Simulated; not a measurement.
# Ca₂AsI: Seebeck coefficient of electrons by LDA and r²SCAN

Ca₂AsI in the trigonal space group R3̄m, a = 4.268 Å and c = 21.613 Å. The same cell, computed in the unnamed code with LDA and r²SCAN; rigid bands, constant relaxation time.

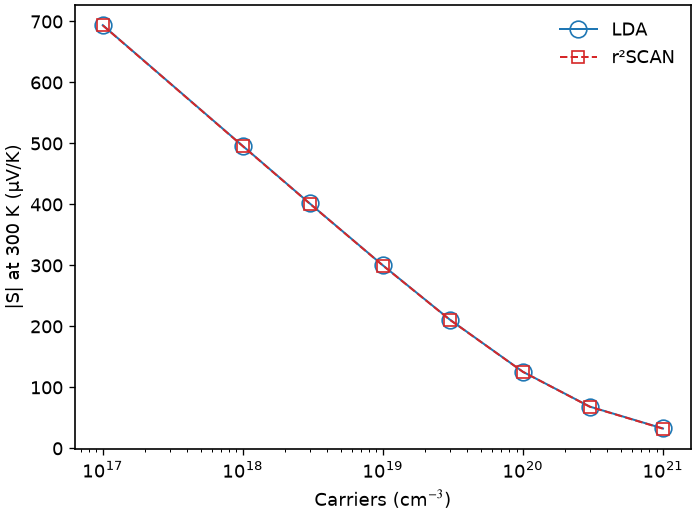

| functional | gap (eV) | |S| at 10²⁰ cm⁻³ (µV/K) |
| --- | --- | --- |
| LDA | 1.22 | 125 |
| r²SCAN | 1.64 | 125 |

The gap ranges from 1.22 to 1.64 eV, but |S| of electrons at 10²⁰ cm⁻³ differs by less than 1 µV/K: with one kind of carrier S depends on the shape of its own band edge, not on the gap. Spin–orbit coupling is left out.

Measured cost of this study's runs, whether or not they are used above (unnamed code, Ca2AsI, 4 atoms), all on 2 threads of Intel Xeon Platinum 8375C at 2.90GHz (Ice Lake), shared host:

| run | level | k-mesh | cutoff | dense mesh | runs | wall time |
| --- | --- | --- | --- | --- | --- | --- |
| SCF | LDA | 6×6×6 | 420 eV | – | 1 | 3.6 s |
| cell relaxation | LDA | 9×9×9 | 420 eV | – | 3 | 12 to 45 s each |
| SCF, dense-mesh levels and bands, from a saved state | LDA | 9×9×9 | 420 eV | 18×18×18 | 1 | 28 s |
| SCF and states at listed k-points, from a saved state | LDA | 9×9×9 | 420 eV | – | 1 | 9.2 s |
| SCF | r2SCAN | 9×9×9 | 500 eV | – | 1 | 14 s |
| SCF, dense-mesh levels and bands, from a saved state | r2SCAN | 9×9×9 | 500 eV | 18×18×18 | 1 | 51 s |
| SCF and states at listed k-points, from a saved state | r2SCAN | 9×9×9 | 500 eV | – | 1 | 17 s |
